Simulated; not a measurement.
Molecular dynamics, with input and output: C₃H₇ClO (part 1 of 2)

The run: molecular dynamics of C₃H₇ClO, SMILES CCC(O)Cl. Method and program: RKS BLYP/6-31G*.

The geometry comes from this level: PBE0-D4/def2-TZVP. Figures and captions count atoms from 1; the log counts them from 0 in places.

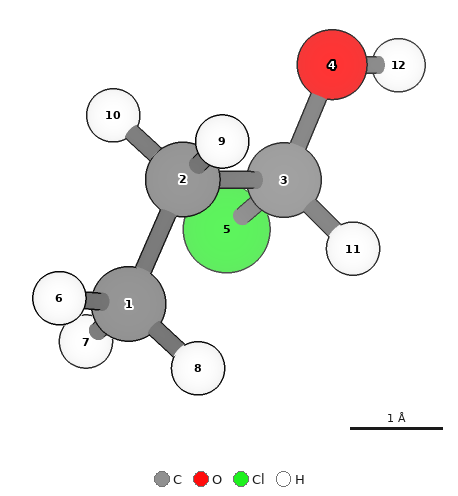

*The input geometry (ball-and-stick view, seen at a tilt; atoms are numbered from 1 in the order of the input).*

Bond lengths as drawn: C–C 1.51 to 1.52 Å, C–Cl 1.83 Å, C–H 1.09 to 1.10 Å, C–O 1.38 Å and H–O 0.96 Å.

## Input
```yaml
crystal:
  periodic: [false, false, false]
  atoms:
    - {symbol: C, position_ang: [-0.957635, 1.224264, 0.163017]}
    - {symbol: C, position_ang: [0.386338, 0.523726, 0.175749]}
    - {symbol: C, position_ang: [0.309879, -0.955976, -0.096229]}
    - {symbol: O, position_ang: [1.566520, -1.500433, 0.040151]}
    - {symbol: Cl, position_ang: [-0.334222, -1.261253, -1.778638]}
    - {symbol: H, position_ang: [-0.840495, 2.278691, 0.418623]}
    - {symbol: H, position_ang: [-1.425451, 1.164046, -0.820793]}
    - {symbol: H, position_ang: [-1.644150, 0.781438, 0.889874]}
    - {symbol: H, position_ang: [0.860462, 0.623719, 1.157943]}
    - {symbol: H, position_ang: [1.070183, 0.964982, -0.554101]}
    - {symbol: H, position_ang: [-0.430417, -1.448337, 0.542031]}
    - {symbol: H, position_ang: [1.515989, -2.450166, -0.103625]}
basis:
  gaussian: {orbitals: "6-31G*"}
hamiltonian: {xc: {name: BLYP}}
md: {timestep: 1 fs, n_steps: 20, ensemble: nvt_nose_hoover, temperature: 500, initial_velocities: maxwell_boltzmann, seed: 654}
```

Launch command:
```bash
dft run in.yaml --threads 4 --pin off --events-out ev --progress --plain --max-ram 10444MiB
```

## Output
```
Functional definition: BLYP
  name "BLYP"
  cite "Becke, Phys. Rev. A 38, 3098 (1988) doi:10.1103/PhysRevA.38.3098"
  cite "Lee, Yang & Parr, Phys. Rev. B 37, 785 (1988) doi:10.1103/PhysRevB.37.785"
  parameter beta = 0.0042
  parameter a = 0.04918
  parameter b = 0.132
  parameter c = 0.2533
  parameter d = 0.349
  exchange = b88_x(beta = beta)
  correlation = lyp_c(a = a, b = b, c = c, d = d)
1175 factors; their error is unknown
mean field evaluation 1: about -17781.8822 eV, gradient 6.8e1 eV
mean field evaluation 2: about -17764.1446 eV, gradient 1.1e2 eV
mean field evaluation 4: about -17791.8299 eV, gradient 6.4e0 eV
mean field evaluation 8: about -17791.9169 eV, gradient 1.5e-1 eV
mean field evaluation 16: about -17791.8403 eV, gradient 3.3e-4 eV
mean field -17791.84030843 eV, -653.8380715922 hartree, gradient 2.3e-5 eV, S^2 0.000000; 0 other end points of the search recorded, 0 dependent functions left out
the calculation of the forces begins
reference -17791.84058671 eV, -653.8380818188 hartree; 25, 25 occupied and 68, 68 virtual orbitals, 1175 factors
md step     0: t =     0.00 fs  T =   500.0 K  F+E_penalty+E_count = -17791.84030843 eV  E_kin = 0.646300 eV  conserved = -17791.19400843 eV  (29 SCF iters)
these checks for a lower state are left out or cut short: starts, cluster_reference, orbital_swaps, neighbouring_geometries, increment
1175 factors; their error is unknown
mean field -17791.78652390 eV, -653.8360950474 hartree, gradient 9.9e-6 eV, S^2 0.000000; 0 other end points of the search recorded, 0 dependent functions left out
[... from here on the field's lines of each further geometry are left out, up to the last ...]
md step     1: t =     1.00 fs  T =   461.0 K  F+E_penalty+E_count = -17791.78652390 eV  E_kin = 0.595921 eV  conserved = -17791.19060447 eV  (31 SCF iters)
md step     2: t =     2.00 fs  T =   368.0 K  F+E_penalty+E_count = -17791.65612214 eV  E_kin = 0.475625 eV  conserved = -17791.18050881 eV  (31 SCF iters)
md step     3: t =     3.00 fs  T =   317.3 K  F+E_penalty+E_count = -17791.59042680 eV  E_kin = 0.410179 eV  conserved = -17791.18029013 eV  (31 SCF iters)
md step     4: t =     4.00 fs  T =   319.2 K  F+E_penalty+E_count = -17791.59885375 eV  E_kin = 0.412587 eV  conserved = -17791.18636746 eV  (32 SCF iters)
md step     5: t =     5.00 fs  T =   314.0 K  F+E_penalty+E_count = -17791.59371075 eV  E_kin = 0.405916 eV  conserved = -17791.18798305 eV  (32 SCF iters)
md step     6: t =     6.00 fs  T =   275.2 K  F+E_penalty+E_count = -17791.54096835 eV  E_kin = 0.355712 eV  conserved = -17791.18555508 eV  (32 SCF iters)
md step     7: t =     7.00 fs  T =   229.4 K  F+E_penalty+E_count = -17791.47653450 eV  E_kin = 0.296583 eV  conserved = -17791.18037292 eV  (32 SCF iters)
md step     8: t =     8.00 fs  T =   233.3 K  F+E_penalty+E_count = -17791.47872533 eV  E_kin = 0.301511 eV  conserved = -17791.17778141 eV  (31 SCF iters)
md step     9: t =     9.00 fs  T =   309.7 K  F+E_penalty+E_count = -17791.58248944 eV  E_kin = 0.400300 eV  conserved = -17791.18296495 eV  (32 SCF iters)
md step    10: t =    10.00 fs  T =   406.0 K  F+E_penalty+E_count = -17791.71299530 eV  E_kin = 0.524738 eV  conserved = -17791.18934225 eV  (31 SCF iters)
md step    11: t =    11.00 fs  T =   450.5 K  F+E_penalty+E_count = -17791.77262785 eV  E_kin = 0.582381 eV  conserved = -17791.19172347 eV  (31 SCF iters)
md step    12: t =    12.00 fs  T =   420.2 K  F+E_penalty+E_count = -17791.72902454 eV  E_kin = 0.543200 eV  conserved = -17791.18771186 eV  (32 SCF iters)
md step    13: t =    13.00 fs  T =   365.5 K  F+E_penalty+E_count = -17791.65021951 eV  E_kin = 0.472424 eV  conserved = -17791.18007124 eV  (31 SCF iters)
md step    14: t =    14.00 fs  T =   359.1 K  F+E_penalty+E_count = -17791.64350521 eV  E_kin = 0.464202 eV  conserved = -17791.18196173 eV  (31 SCF iters)
md step    15: t =    15.00 fs  T =   383.9 K  F+E_penalty+E_count = -17791.68301245 eV  E_kin = 0.496229 eV  conserved = -17791.18986210 eV  (31 SCF iters)
md step    16: t =    16.00 fs  T =   367.1 K  F+E_penalty+E_count = -17791.65970152 eV  E_kin = 0.474537 eV  conserved = -17791.18869135 eV  (31 SCF iters)
md step    17: t =    17.00 fs  T =   313.0 K  F+E_penalty+E_count = -17791.58257007 eV  E_kin = 0.404588 eV  conserved = -17791.18193943 eV  (32 SCF iters)
md step    18: t =    18.00 fs  T =   282.4 K  F+E_penalty+E_count = -17791.54153465 eV  E_kin = 0.365020 eV  conserved = -17791.18087760 eV  (52 SCF iters)
md step    19: t =    19.00 fs  T =   293.1 K  F+E_penalty+E_count = -17791.55710471 eV  E_kin = 0.378917 eV  conserved = -17791.18297562 eV  (32 SCF iters)
the calculation of the forces begins
reference -17791.60066811 eV, -653.8292649731 hartree; 25, 25 occupied and 68, 68 virtual orbitals, 1175 factors
1175 factors; their error is unknown
mean field evaluation 192: about -17791.6004 eV, gradient 1.3e-5 eV
mean field -17791.60037881 eV, -653.8292543413 hartree, gradient 1.3e-5 eV, S^2 0.000000; 1 other end points of the search recorded, 0 dependent functions left out
the calculation of the forces begins
reference -17791.60066811 eV, -653.8292649731 hartree; 25, 25 occupied and 68, 68 virtual orbitals, 1175 factors
md step    20: t =    20.00 fs  T =   326.5 K  F+E_penalty+E_count = -17791.60037881 eV  E_kin = 0.421983 eV  conserved = -17791.18367507 eV  (52 SCF iters)
```

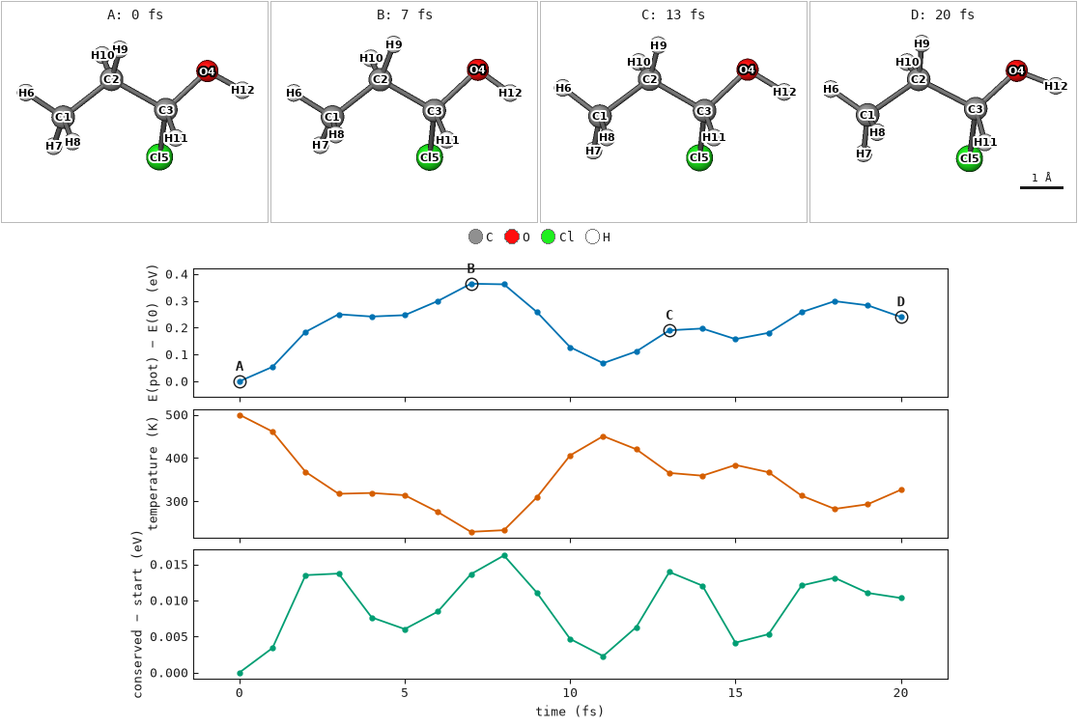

*Frames of the molecular dynamics (ball-and-stick, seen at a tilt) above the curves, on which the letters mark them.*

The trajectory kept here has 21 frames over 20 fs. The temperature starts at 500 K, ranges from 229 to 500 K and averages 361 K over the second half. The potential energy ends 0.240 eV above its first value. The conserved quantity stays within 0.016 eV. After an unweighted best fit of the last frame on the first, the root-mean-square displacement is 0.17 Å, and Cl5 has moved furthest (0.30 Å).

```
Total energy: -17791.60066811 eV, -653.8292649731 hartree
Atom 0 at    -0.985971     1.345831     0.309354 Å, force     0.391577    -2.230225    -1.107875 eV/Å
Atom 1 at     0.382292     0.560077     0.149322 Å, force    -0.262078     0.855884     0.366780 eV/Å
Atom 2 at     0.329781    -0.971700    -0.039577 Å, force    -2.209434    -0.515250     0.619157 eV/Å
Atom 3 at     1.568089    -1.515724     0.088338 Å, force     0.981456    -0.472191     0.405412 eV/Å
Atom 4 at    -0.326820    -1.312048    -1.874638 Å, force    -0.023897     0.041043     0.298441 eV/Å
Atom 5 at    -0.770364     2.401239     0.345033 Å, force    -0.150600     0.675855     0.114615 eV/Å
Atom 6 at    -1.661435     1.068689    -0.518327 Å, force     0.183695     0.513202    -0.365674 eV/Å
Atom 7 at    -1.542585     0.972119     1.159299 Å, force    -0.047586     0.195828     0.989054 eV/Å
Atom 8 at     0.956330     0.833427     1.073245 Å, force     0.091546    -0.588363    -0.448236 eV/Å
Atom 9 at     0.922135     0.981406    -0.719798 Å, force     0.078872    -0.080944     0.194044 eV/Å
Atom 10 at    -0.533490    -1.493926     0.576621 Å, force     1.528280     0.803829    -0.909012 eV/Å
Atom 11 at     1.599038    -2.513818     0.121392 Å, force    -0.561832     0.801333    -0.156705 eV/Å
Dipole moment:     0.083181    -0.073995     0.560478 e Å
```

## Trajectory as extended XYZ (Å, eV, eV/Å), 18 of the 21 frames kept, from step=0 to step=20
```
12
Properties=species:S:1:pos:R:3:forces:R:3 step=0 time_fs=0.0 energy=-17791.84031 temperature=500.0
C    -0.9576    1.2243    0.1630   -0.2221   0.1892   0.0124
C     0.3863    0.5237    0.1757    0.2190   0.1926   0.0925
C     0.3099   -0.9560   -0.0962   -0.1820  -0.0926   0.5170
O     1.5665   -1.5004    0.0402    0.9972   0.5803   0.2873
Cl   -0.3342   -1.2613   -1.7786   -0.4648  -0.2656  -1.1592
H    -0.8405    2.2787    0.4186    0.0173   0.3629   0.0874
H    -1.4255    1.1640   -0.8208   -0.1696   0.0098  -0.2940
H    -1.6442    0.7814    0.8899   -0.2478  -0.1277   0.2387
H     0.8605    0.6237    1.1579    0.1593   0.0594   0.3127
H     1.0702    0.9650   -0.5541    0.2298   0.1602  -0.2078
H    -0.4304   -1.4483    0.5420   -0.2659  -0.1428   0.2363
H     1.5160   -2.4502   -0.1036   -0.0704  -0.9257  -0.1232
12
Properties=species:S:1:pos:R:3:forces:R:3 step=1 time_fs=1.0 energy=-17791.78652 temperature=461.0
C    -0.9582    1.2214    0.1669   -0.2286   0.9798   0.7062
C     0.3828    0.5264    0.1756    0.2265  -0.0134  -0.2480
C     0.3007   -0.9546   -0.0921    1.1981   0.5357  -0.4837
O     1.5718   -1.4997    0.0423    0.5168  -0.6081   0.0651
Cl   -0.3330   -1.2634   -1.7826   -0.4738  -0.2617  -1.0363
H    -0.8513    2.2948    0.4183    0.1373  -0.0757  -0.0347
H    -1.4122    1.1871   -0.8167   -0.4157  -0.1986  -0.4064
H    -1.6374    0.8207    0.9377   -0.1527  -0.2055  -0.1641
H     0.8871    0.6087    1.1314    0.2096   0.1899   0.7139
H     1.0604    0.9595   -0.5623    0.2307   0.1934  -0.2882
H    -0.4007   -1.4318    0.5280   -1.3538  -0.8656   1.1048
H     1.4906   -2.4766   -0.0958    0.1057   0.3297   0.0715
12
Properties=species:S:1:pos:R:3:forces:R:3 step=2 time_fs=2.0 energy=-17791.65612 temperature=368.0
C    -0.9590    1.2194    0.1714   -0.3530   1.6265   1.2317
C     0.3795    0.5291    0.1752    0.3833  -0.1377  -0.4234
C     0.2925   -0.9529   -0.0884    2.2048   0.9351  -1.2111
O     1.5773   -1.4993    0.0445    0.0055  -1.4689  -0.0849
Cl   -0.3318   -1.2655   -1.7868   -0.4719  -0.2557  -0.8975
H    -0.8607    2.3102    0.4176    0.2514  -0.4336  -0.1299
H    -1.4029    1.2082   -0.8165   -0.5597  -0.3694  -0.3478
H    -1.6321    0.8580    0.9839   -0.0156  -0.2643  -0.5981
H     0.9158    0.5955    1.1117    0.1547   0.2876   0.8574
H     1.0528    0.9559   -0.5733    0.1562   0.1765  -0.2760
H    -0.3839   -1.4236    0.5245   -2.0644  -1.3513   1.6862
H     1.4663   -2.4998   -0.0873    0.3087   1.2551   0.1934
12
Properties=species:S:1:pos:R:3:forces:R:3 step=4 time_fs=4.0 energy=-17791.59885 temperature=319.2
C    -0.9614    1.2195    0.1836   -0.6520   2.3177   1.3545
C     0.3740    0.5341    0.1735    1.0712  -0.1864  -0.2245
C     0.2814   -0.9472   -0.0839    1.6173  -0.0554  -0.3677
O     1.5881   -1.5014    0.0487   -0.8564  -1.5918  -0.1512
Cl   -0.3299   -1.2701   -1.7959   -0.4282  -0.2303  -0.6136
H    -0.8714    2.3266    0.4120    0.4380  -0.6388  -0.1941
H    -1.4006    1.2386   -0.8238   -0.5336  -0.6015   0.2289
H    -1.6209    0.9243    1.0557    0.1202  -0.4413  -1.1512
H     0.9757    0.5779    1.0954   -0.3298   0.3910   0.3818
H     1.0409    0.9533   -0.6023   -0.1075   0.0575  -0.0402
H    -0.4076   -1.4444    0.5639   -0.9182  -0.5108   0.5855
H     1.4281   -2.5066   -0.0643    0.5790   1.4900   0.1919
12
Properties=species:S:1:pos:R:3:forces:R:3 step=5 time_fs=5.0 energy=-17791.59371 temperature=314.0
C    -0.9634    1.2223    0.1913   -0.6675   2.3281   1.0301
C     0.3724    0.5364    0.1723    1.3709  -0.1699  -0.0278
C     0.2780   -0.9442   -0.0824    0.8843  -0.8347   0.4496
O     1.5929   -1.5040    0.0507   -1.1192  -0.8431  -0.0909
Cl   -0.3292   -1.2725   -1.8008   -0.3937  -0.2119  -0.4735
H    -0.8709    2.3257    0.4064    0.4983  -0.4638  -0.1669
H    -1.4074    1.2456   -0.8257   -0.4416  -0.6619   0.5525
H    -1.6137    0.9516    1.0761    0.0597  -0.5590  -1.1559
H     1.0023    0.5745    1.0944   -0.6178   0.4124   0.0263
H     1.0340    0.9532   -0.6180   -0.2164  -0.0011   0.1015
H    -0.4371   -1.4655    0.5962    0.0748   0.2221  -0.3467
H     1.4169   -2.4878   -0.0499    0.5682   0.7828   0.1018
```

Run time: the run behind this (12 atoms in its input) took 24 s of wall time on 4 threads of Arm Neoverse V1. The host was shared, so the time is rough. The program was a development build.
